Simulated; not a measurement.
**Si2P+ (triplet): correlated methods under varied settings**

What do other methods and options give for Si2P+ (triplet) at this geometry, and how long do they take?

Program: an electronic-structure code, Gaussian basis. Level of theory: the settings change from run to run. These are calculated values, not measurements.

31 further runs of the same task are left out: 8 for a known fault of the program, 9 that didn't finish, 14 set aside as unsound or not needed. Runs told in other sessions of the task aren't counted.

### 1 What is computed

The geometry is a PBE0/def2-TZVP stationary point (not a proven minimum) of the parent state, kept for this charge and spin.

3 atoms, charge 1, spin multiplicity 3.

Atoms are counted from 1 here; the program's logs count them from 0.

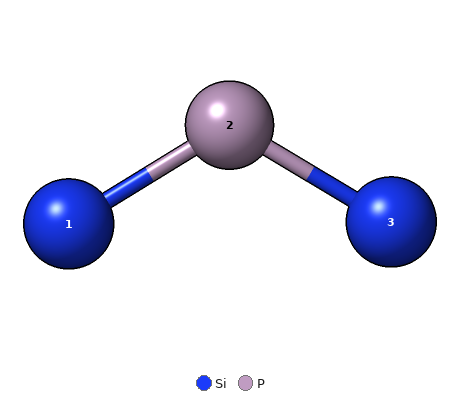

The structure; silicon blue, phosphorus pink; atoms are numbered from 1 in the order of the file.

Coordinates:

```xyz
3

Si    0.0000   -0.3866    1.7940
P     0.0000    0.7011    0.0000
Si    0.0000   -0.3866   -1.7940
```

### 2 HF (ROHF)/def2-SVP

Contents of in.yaml:

```yaml
crystal:
  periodic: [false, false, false]
  atoms:
    - {symbol: Si, position_ang: [0.000000, -0.386578, 1.794001]}
    - {symbol: P, position_ang: [0.000000, 0.701061, 0.000000]}
    - {symbol: Si, position_ang: [0.000000, -0.386578, -1.794001]}
basis:
  gaussian: {orbitals: def2-SVP}
total_charge: 1
magnetization: {spin_polarized: false, initial_magnetization: 2}
hamiltonian: {xc: hf}
output: {orbitals: {seedname: orbitals}}
```

Started as:

```sh
$ dft run in.yaml --threads 1 --pin off --events-out ev --progress --plain --max-ram 2393MiB
```

Log:

```text
Functional definition: HF
  name "HF"
  cite "Fock, Z. Phys. 61, 126 (1930) doi:10.1007/BF01340294"
  parent pbe
  exchange = exact_x
  correlation = 0
490 factors; integrals over basis functions are off by at most 9.7e-4 eV
mean field evaluation 1: about -24974.8745 eV, gradient 1.8e1 eV
mean field evaluation 2: about -24974.8761 eV, gradient 1.8e1 eV
mean field evaluation 4: about -24976.5626 eV, gradient 1.3e0 eV
mean field evaluation 8: about -24976.5961 eV, gradient 2.2e-3 eV
mean field evaluation 16: about -24976.5961 eV, gradient 1.9e-4 eV
mean field evaluation 32: about -24977.3840 eV, gradient 9.4e-1 eV
mean field evaluation 64: about -24976.5971 eV, gradient 7.6e-2 eV
mean field evaluation 96: about -24976.8874 eV, gradient 4.5e0 eV
mean field evaluation 128: about -24977.5057 eV, gradient 1.2e0 eV
mean field evaluation 160: about -24976.5847 eV, gradient 8.0e-1 eV
mean field evaluation 192: about -24976.8289 eV, gradient 2.5e-1 eV
mean field evaluation 224: about -24977.0115 eV, gradient 8.1e-1 eV
mean field -24977.66145432 eV, -917.9121279793 hartree, gradient 1.7e-6 eV, S^2 2.000000; 12 other end points of the search recorded, 0 dependent functions left out
reference -24977.66145432 eV, -917.9121279793 hartree; 22, 20 occupied and 32, 34 virtual orbitals, 490 factors
Total energy: -24977.66145432 eV, -917.9121279793 hartree
```

Run time: 2.4 s. Hardware: 1 thread of AMD EPYC 9R45, shared host.

### 3 CCSD(T) on UHF/STO-3G

Contents of in.yaml:

```yaml
crystal:
  periodic: [false, false, false]
  atoms:
    - {symbol: Si, position_ang: [0.000000, -0.386578, 1.794001]}
    - {symbol: P, position_ang: [0.000000, 0.701061, 0.000000]}
    - {symbol: Si, position_ang: [0.000000, -0.386578, -1.794001]}
basis:
  gaussian: {orbitals: STO-3G}
total_charge: 1
magnetization: {spin_polarized: true, initial_magnetization: 2}
correlation: {method: ccsd_t, electrons: all}
```

Same command.

Log, cut to the lines that bear on the results:

```text
Functional definition: HF
  name "HF"
  cite "Fock, Z. Phys. 61, 126 (1930) doi:10.1007/BF01340294"
  parent pbe
[...]
284 factors; integrals over basis functions are off by at most 2.3e-5 eV
[...]
mean field -24703.12690247 eV, -907.8231692850 hartree, gradient 8.1e-6 eV, S^2 2.577286; 40 other end points of the search recorded, 0 dependent functions left out
determinant -24703.12690247 eV, -907.8231692850 hartree, with singles and doubles -24706.50803614 eV, -907.9474236557 hartree
determinant -24702.91740927 eV, -907.8154705520 hartree, with singles and doubles -24706.29007407 eV, -907.9394136973 hartree
determinant -24702.86293946 eV, -907.8134688232 hartree, with singles and doubles -24706.00326604 eV, -907.9288736964 hartree
determinant -24702.86011877 eV, -907.8133651648 hartree, with singles and doubles -24706.04172488 eV, -907.9302870329 hartree
[...]
determinant -24702.84613086 eV, -907.8128511185 hartree, with singles and doubles -24706.11508229 eV, -907.9329828680 hartree
determinant -24702.72463286 eV, -907.8083861496 hartree, with singles and doubles -24706.08514466 eV, -907.9318826803 hartree
determinant -24702.63410593 eV, -907.8050593462 hartree, with singles and doubles -24706.36799842 eV, -907.9422773642 hartree
determinant -24702.56507787 eV, -907.8025226119 hartree, with singles and doubles -24706.29007742 eV, -907.9394138202 hartree
determinant -24702.33365333 eV, -907.7940179168 hartree, with singles and doubles -24706.10434400 eV, -907.9325882429 hartree
reference -24703.12690247 eV, -907.8231692850 hartree; 22, 20 occupied and 5, 7 virtual orbitals, 284 factors
second order -2.03350528 eV of doubles, -0.00000000 eV of singles
cycle   1  -3.39390919 eV  change    2.0e-6 eV  update   2.1e-6
perturbative correction -0.12810499 eV, -0.0047077716 hartree
Total energy: -24706.64891665 eV, -907.9526009189 hartree
```

Wall time 20 s (1 thread of AMD EPYC 9R45, shared host).

From the report: ⟨S²⟩ of the determinant 2.577 (pure triplet: 2.00); correlation -3.5220 eV; T1 0.038; largest double amplitude 0.23. The determinant of CCSD(T) (⟨S²⟩ 2.58) is far from a pure spin state, so its energy mixes those of several spin states; high orders of coupled cluster remove much of that, low ones don't.

### 4 CCSD on ROHF/def2-SVPD

Contents of in.yaml:

```yaml
crystal:
  periodic: [false, false, false]
  atoms:
    - {symbol: Si, position_ang: [0.000000, -0.386578, 1.794001]}
    - {symbol: P, position_ang: [0.000000, 0.701061, 0.000000]}
    - {symbol: Si, position_ang: [0.000000, -0.386578, -1.794001]}
basis:
  gaussian: {orbitals: def2-SVPD, point_charges: [{charge: 0.50, position_ang: [4.673, -0.130, 0.681]}]}
total_charge: 1
magnetization: {spin_polarized: false, initial_magnetization: 2}
correlation: {method: ccsd, electrons: valence}
scf: {omitted_lower_state_checks: [cluster_reference]}
```

Launched as before.

Log, cut to the lines that bear on the results:

```text
Functional definition: HF
  name "HF"
  cite "Fock, Z. Phys. 61, 126 (1930) doi:10.1007/BF01340294"
  parent pbe
[...]
675 factors; integrals over basis functions are off by at most 7.2e-4 eV
[...]
mean field -24976.55312660 eV, -917.8713976866 hartree, gradient 2.8e-6 eV, S^2 2.000000; 19 other end points of the search recorded, 0 dependent functions left out
15 core orbitals not correlated: weight in the atoms' cores, before any rotation towards them, 1.000 or more for the frozen orbitals, at most 0.000 for the correlated occupied ones
reference -24976.55312660 eV, -917.8713976866 hartree; 7, 5 occupied and 50, 52 virtual orbitals, 675 factors
second order -6.16549199 eV of doubles, -0.09930642 eV of singles
cycle   1  -7.02976843 eV  change   -7.6e-1 eV  update   1.1e-1
[...]
cycle  34  -7.47080263 eV  change    3.1e-7 eV  update   1.2e-5
Total energy: -24984.02392922 eV, -918.1459446193 hartree
Checks for a lower state left out: cluster_reference
```

Wall time 9.5 s (1 thread of AMD EPYC 9R45, shared host).

From the report: correlation -7.4708 eV; T1 0.037; largest double amplitude 0.07.

### 5 CCSDT(Q)/B on ROHF/6-31G

Contents of in.yaml:

```yaml
crystal:
  periodic: [false, false, false]
  atoms:
    - {symbol: Si, position_ang: [0.000000, -0.386578, 1.794001]}
    - {symbol: P, position_ang: [0.000000, 0.701061, 0.000000]}
    - {symbol: Si, position_ang: [0.000000, -0.386578, -1.794001]}
basis:
  gaussian: {orbitals: 6-31G}
total_charge: 1
magnetization: {spin_polarized: false, initial_magnetization: 2}
correlation: {method: ccsdt_q_b, electrons: outside_noble_gas}
accuracy: high
```

Launched as before.

Log, cut to the lines that bear on the results:

```text
Functional definition: HF
  name "HF"
  cite "Fock, Z. Phys. 61, 126 (1930) doi:10.1007/BF01340294"
  parent pbe
[...]
819 factors; integrals over basis functions are off by at most 3.1e-9 eV
[...]
mean field -24982.16360684 eV, -918.0775790328 hartree, gradient 2.8e-8 eV, S^2 2.000000; 42 other end points of the search recorded, 0 dependent functions left out
[...]
determinant -24982.16360684 eV, -918.0775790328 hartree, with singles and doubles -24986.17628003 eV, -918.2250420526 hartree
determinant -24982.15841892 eV, -918.0773883801 hartree, with singles and doubles -24986.08916742 eV, -918.2218407233 hartree
determinant -24982.14398295 eV, -918.0768578679 hartree, with singles and doubles -24986.15475682 eV, -918.2242510892 hartree
determinant -24982.10685602 eV, -918.0754934785 hartree, with singles and doubles -24985.98143581 eV, -918.2178816594 hartree
[...]
determinant -24981.79789293 eV, -918.0641392946 hartree, with singles and doubles -24986.02120389 eV, -918.2193431097 hartree
determinant -24981.34602248 eV, -918.0475333617 hartree, with singles and doubles -24986.42142750 eV, -918.2340510559 hartree
determinant -24981.03243393 eV, -918.0360091948 hartree, with singles and doubles -24986.06755524 eV, -918.2210464903 hartree
[...]
15 core orbitals not correlated: weight in the atoms' cores, before any rotation towards them, 1.000 or more for the frozen orbitals, at most 0.000 for the correlated occupied ones
reference -24981.34602248 eV, -918.0475333617 hartree; 7, 5 occupied and 17, 19 virtual orbitals, 819 factors
second order -4.36736487 eV of doubles, -0.22966936 eV of singles
cycle   1  -4.55215504 eV  change    5.8e-2 eV  update   1.7e-1
[...]
cycle  40  -5.44514713 eV  change  -6.6e-10 eV  update  7.7e-10
perturbative correction -0.05225552 eV, -0.0019203548 hartree
Total energy: -24986.84342513 eV, -918.2495591826 hartree
```

It took 28 s on 1 thread of AMD EPYC 9R45, shared host; peak memory 0.26 GiB.

From the report: correlation -5.4974 eV; T1 0.056; largest double amplitude 0.15.

### 6 NEVPT2(4,4)/cc-pVDZ

in.yaml, as its differences from that of step 5:

```diff
@@ -7,6 +7,7 @@
 basis:
-  gaussian: {orbitals: 6-31G}
+  gaussian: {orbitals: cc-pVDZ}
 total_charge: 1
 magnetization: {spin_polarized: false, initial_magnetization: 2}
-correlation: {method: ccsdt_q_b, electrons: outside_noble_gas}
-accuracy: high
+correlation: {method: sc_nevpt2, electrons: outside_noble_gas, active_space: {window: {electrons: 4, orbitals: 4}}}
+scf: {lower_state_search: light}
+output: {forces: true}
```

Same command.

Log, cut to the lines that bear on the results:

```text
Functional definition: HF
  name "HF"
  cite "Fock, Z. Phys. 61, 126 (1930) doi:10.1007/BF01340294"
  parent pbe
[...]
562 factors; integrals over basis functions are off by at most 9.1e-4 eV
[...]
mean field -24985.90617239 eV, -918.2151157797 hartree, gradient 1.0e-6 eV, S^2 2.000000; 29 other end points of the search recorded, 0 dependent functions left out
reference -24985.90617239 eV, -918.2151157797 hartree; 22, 20 occupied and 32, 34 virtual orbitals, 562 factors
state -24986.36313534 eV, -918.2319088585 hartree
state -24986.36313534 eV, -918.2319088585 hartree; corrected -24991.86185740 eV, -918.4339831672 hartree
state -24986.20266235 eV, -918.2260115851 hartree
state -24986.20266235 eV, -918.2260115851 hartree; corrected -24991.82176016 eV, -918.4325096208 hartree
state -24986.36313534 eV, -918.2319088585 hartree; corrected -24991.86185740 eV, -918.4339831672 hartree
the orbitals are reached from a further start. From the first start the search ends at -24986.20264047 eV, -918.2260107808 hartree
[...]
WARN: the results are in doubt because the forces break the atoms' symmetry
Total energy: -24991.86185740 eV, -918.4339831672 hartree
Atom 0 at     0.000000    -0.386578     1.794001 Å, force    -0.000000    -1.219682     2.501950 eV/Å
Atom 1 at     0.000000     0.701061     0.000000 Å, force     0.000000     2.183847    -0.421458 eV/Å
Atom 2 at     0.000000    -0.386578    -1.794001 Å, force    -0.000000    -0.964165    -2.080492 eV/Å
Dipole moment:     0.000000    -0.159502    -0.057166 e Å
In doubt: the forces break the atoms' symmetry
```

Wall time 12 s (1 thread of AMD EPYC 9R45, shared host).

From the report: 20 determinants; active occupations 1.94, 1.00, 1.00, 0.06. The program marks this result as in doubt; its last lines say why.

### 7 BCCD/6-31G

Contents of in.yaml:

```yaml
crystal:
  periodic: [false, false, false]
  atoms:
    - {symbol: Si, position_ang: [0.000000, -0.386578, 1.794001]}
    - {symbol: P, position_ang: [0.000000, 0.701061, 0.000000]}
    - {symbol: Si, position_ang: [0.000000, -0.386578, -1.794001]}
basis:
  gaussian: {orbitals: 6-31G}
total_charge: 1
magnetization: {spin_polarized: false, initial_magnetization: 2}
hamiltonian: {xc: {name: PBE0}}
correlation: {method: bccd, electrons: outside_noble_gas}
output: {forces: true}
```

The command is unchanged.

Log, cut to the lines that bear on the results:

```text
Functional definition: PBE0
  name "PBE0"
  cite "Adamo & Barone, J. Chem. Phys. 110, 6158 (1999) doi:10.1063/1.478522"
  cite "Perdew, Burke & Ernzerhof, Phys. Rev. Lett. 77, 3865 (1996) doi:10.1103/PhysRevLett.77.3865"
  parent pbe
[...]
420 factors; integrals over basis functions are off by at most 1.1e-4 eV
[...]
mean field -25018.62279873 eV, -919.4174296218 hartree, gradient 2.5e-6 eV, S^2 2.000000; 19 other end points of the search recorded, 0 dependent functions left out
[...]
15 core orbitals not correlated: weight in the atoms' cores, before any rotation towards them, 1.000 or more for the frozen orbitals, at most 0.000 for the correlated occupied ones
reference -24981.46677647 eV, -918.0519709891 hartree; 7, 5 occupied and 17, 19 virtual orbitals, 420 factors
second order -4.19508035 eV of doubles, -0.39681533 eV of singles
cycle   1  -4.41599639 eV  change    1.8e-1 eV  update   1.5e-1
[...]
cycle  12  -4.84772687 eV  change    5.0e-9 eV  update   4.3e-8
WARN: the results are in doubt because among natural orbitals full CI differs from the method by -0.223 eV
[...]
WARN: the results are in doubt because the forces break the atoms' symmetry
Total energy: -24986.31450334 eV, -918.2301216656 hartree
Atom 0 at     0.000000    -0.386578     1.794001 Å, force    -0.000000    -0.696662     1.934367 eV/Å
Atom 1 at     0.000000     0.701061     0.000000 Å, force    -0.000000     1.632250     0.394096 eV/Å
Atom 2 at     0.000000    -0.386578    -1.794001 Å, force     0.000000    -0.935588    -2.328463 eV/Å
Dipole moment:    -0.000000    -0.568404     0.069073 e Å
In doubt: the forces break the atoms' symmetry
In doubt: among natural orbitals full CI differs from the method by -0.223 eV
```

Wall time 16 s (1 thread of AMD EPYC 9R45, shared host).

From the report: correlation -4.8477 eV; largest double amplitude 0.12. The program marks this result as in doubt; its last lines say why.

### 8 CISD/6-31++G**

Contents of in.yaml:

```yaml
crystal:
  periodic: [false, false, false]
  atoms:
    - {symbol: Si, position_ang: [0.000000, -0.386578, 1.794001]}
    - {symbol: P, position_ang: [0.000000, 0.701061, 0.000000]}
    - {symbol: Si, position_ang: [0.000000, -0.386578, -1.794001]}
basis:
  gaussian: {orbitals: "6-31++G**"}
total_charge: 1
magnetization: {spin_polarized: false, initial_magnetization: 2}
correlation: {active_space: {ras: {orbitals: [5, 2, 47], electrons: 12, max_holes: 2, max_particles: 2}, fixed_orbitals: true}}
```

Same command.

Log, cut to the lines that bear on the results:

```text
Functional definition: HF
  name "HF"
  cite "Fock, Z. Phys. 61, 126 (1930) doi:10.1007/BF01340294"
  parent pbe
[...]
576 factors; integrals over basis functions are off by at most 5.2e-4 eV
[...]
mean field -24984.27646267 eV, -918.1552250523 hartree, gradient 3.9e-6 eV, S^2 2.000000; 31 other end points of the search recorded, 0 dependent functions left out
reference -24984.27646267 eV, -918.1552250523 hartree; 22, 20 occupied and 47, 49 virtual orbitals, 576 factors
state -24990.47765815 eV, -918.3831147828 hartree
Total energy: -24990.47765815 eV, -918.3831147828 hartree
```

It took 13 s on 1 thread of AMD EPYC 9R45, shared host.

From the report: 136,688 determinants.

### 9 MP2 on ROHF/cc-pVDZ

Contents of in.yaml:

```yaml
crystal:
  periodic: [false, false, false]
  atoms:
    - {symbol: Si, position_ang: [0.000000, -0.386578, 1.794001]}
    - {symbol: P, position_ang: [0.000000, 0.701061, 0.000000]}
    - {symbol: Si, position_ang: [0.000000, -0.386578, -1.794001]}
basis:
  gaussian: {orbitals: cc-pVDZ, point_charges: [{charge: -1.00, position_ang: [4.812, -0.944, 0.006]}]}
total_charge: 1
magnetization: {spin_polarized: false, initial_magnetization: 2}
correlation: {method: mp2, electrons: outside_noble_gas}
```

Launched as before.

Log, cut to the lines that bear on the results:

```text
Functional definition: HF
  name "HF"
  cite "Fock, Z. Phys. 61, 126 (1930) doi:10.1007/BF01340294"
  parent pbe
[...]
562 factors; integrals over basis functions are off by at most 9.1e-4 eV
[...]
mean field -24988.78511762 eV, -918.3209150657 hartree, gradient 4.6e-6 eV, S^2 2.000000; 22 other end points of the search recorded, 0 dependent functions left out
[...]
15 core orbitals not correlated: weight in the atoms' cores, before any rotation towards them, 1.000 or more for the frozen orbitals, at most 0.000 for the correlated occupied ones
reference -24988.78511762 eV, -918.3209150657 hartree; 7, 5 occupied and 32, 34 virtual orbitals, 562 factors
second order -5.92458187 eV of doubles, -0.09397160 eV of singles
Total energy: -24994.80367109 eV, -918.5420928262 hartree
```

It took 6.5 s on 1 thread of AMD EPYC 9R45, shared host.

### 10 CASSCF(8,5)/6-31G

Contents of in.yaml:

```yaml
crystal:
  periodic: [false, false, false]
  atoms:
    - {symbol: Si, position_ang: [0.000000, -0.386578, 1.794001]}
    - {symbol: P, position_ang: [0.000000, 0.701061, 0.000000]}
    - {symbol: Si, position_ang: [0.000000, -0.386578, -1.794001]}
basis:
  gaussian: {orbitals: 6-31G}
total_charge: 1
magnetization: {spin_polarized: false, initial_magnetization: 2}
correlation: {active_space: {window: {electrons: 8, orbitals: 5}}}
```

Launched as before.

Log, cut to the lines that bear on the results:

```text
Functional definition: HF
  name "HF"
  cite "Fock, Z. Phys. 61, 126 (1930) doi:10.1007/BF01340294"
  parent pbe
[...]
420 factors; integrals over basis functions are off by at most 1.1e-4 eV
[...]
mean field -24982.16338573 eV, -918.0775709069 hartree, gradient 1.6e-6 eV, S^2 2.000000; 32 other end points of the search recorded, 0 dependent functions left out
reference -24982.16338573 eV, -918.0775709069 hartree; 22, 20 occupied and 17, 19 virtual orbitals, 420 factors
state -24982.18470938 eV, -918.0783545366 hartree
Total energy: -24982.18470938 eV, -918.0783545366 hartree
```

Wall time 8 s (1 thread of AMD EPYC 9R45, shared host).

From the report: 25 determinants; active occupations 2.00, 2.00, 2.00, 1.00, 1.00.

### 11 The runs in one table

 † marks a result that the program doubts.

```csv
level,correlated,functions,energy (eV),time
HF (ROHF)/def2-SVP,,54,-24977.6615,2.4 s
CCSD(T) on UHF/STO-3G,all,27,-24706.6489,20 s
CCSD on ROHF/def2-SVPD (beside a point charge),valence,72,-24984.0239,9.5 s
CCSDT(Q)/B on ROHF/6-31G,outside noble gas,39,-24986.8434,28 s
"NEVPT2(4,4)/cc-pVDZ †",outside noble gas,54,-24991.8619,12 s
BCCD/6-31G (on PBE0 orbitals) †,outside noble gas,39,-24986.3145,16 s
CISD/6-31++G**,valence,69,-24990.4777,13 s
MP2 on ROHF/cc-pVDZ (beside a point charge),outside noble gas,54,-24994.8037,6.5 s
"CASSCF(8,5)/6-31G",,39,-24982.1847,8 s
```

### 12 Outcome

```
quantity                           value
    runs                               9
quickest       HF (ROHF)/def2-SVP, 2.4 s
 slowest  CCSDT(Q)/B on ROHF/6-31G, 28 s
```

What this shows: Total energies in different bases, with other cores or another treatment of relativity can't be set against each other. CCSDT(Q)/B on ROHF/6-31G took 11 times as long as HF (ROHF)/def2-SVP; the jobs differ in more than the method.
